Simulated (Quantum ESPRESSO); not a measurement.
# How the atoms of Be₂C vibrate

Be₂C, cubic, space group Fm3̄m (No. 225). Drawn are two of the zone-centre modes. The arrows give direction and relative size of each atom's displacement. Modes computed with LDA in Quantum ESPRESSO, at the computed lattice constants.

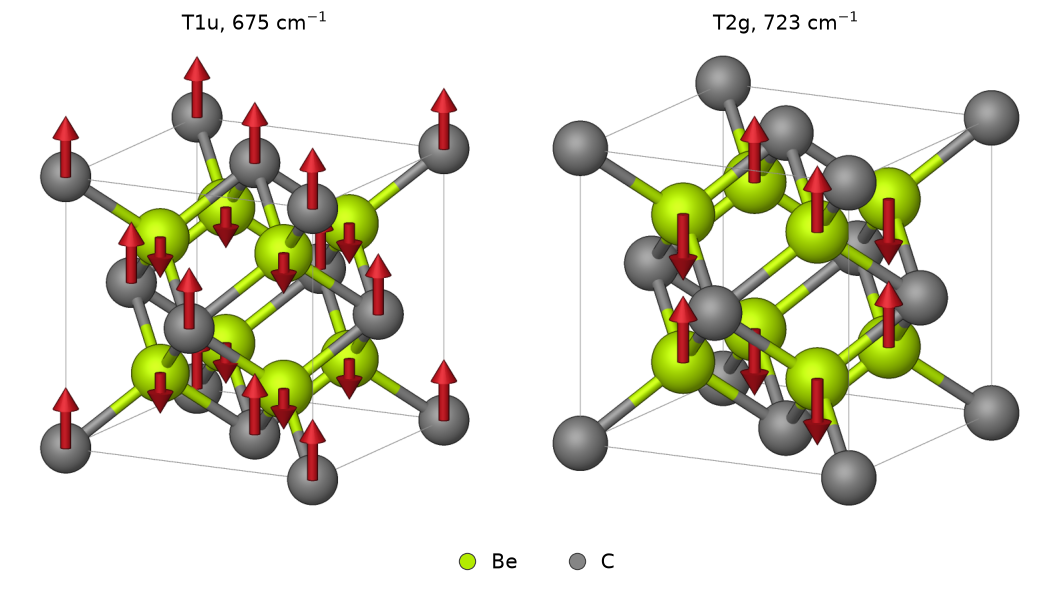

The T1u mode at 675 cm⁻¹ is threefold, so the motion can also point elsewhere; in it C has 60 % of the kinetic energy. It absorbs infrared light. The T2g mode at 723 cm⁻¹ is threefold, so the motion can also point elsewhere; in it only Be atoms move. It absorbs no infrared light. For polar vibrations these are the transverse frequencies; the longitudinal partner, which the crystal's own electric field lifts, lies higher.

Measured cost of this study's runs, whether or not they are used above (LDA, Be2C, 3 atoms, k-mesh 12×12×12, cutoff 45 Ry), on shared hosts:

| program | run | hardware | wall time |
| --- | --- | --- | --- |
| Quantum ESPRESSO's pw.x | SCF | 4 MPI ranks of Arm Neoverse V1 | 3.4 s |
| Quantum ESPRESSO's ph.x | phonons by linear response | 4 MPI ranks of Arm Neoverse V1 | 49 s |
| Quantum ESPRESSO's dynmat.x | zone-centre modes, IR and Raman | 1 thread of Arm Neoverse V1 | 0.47 s |

Each time is that of one step. Some steps read the files of earlier runs, which need not all be listed here.

[This study's Quantum ESPRESSO runs used version 7.5.]
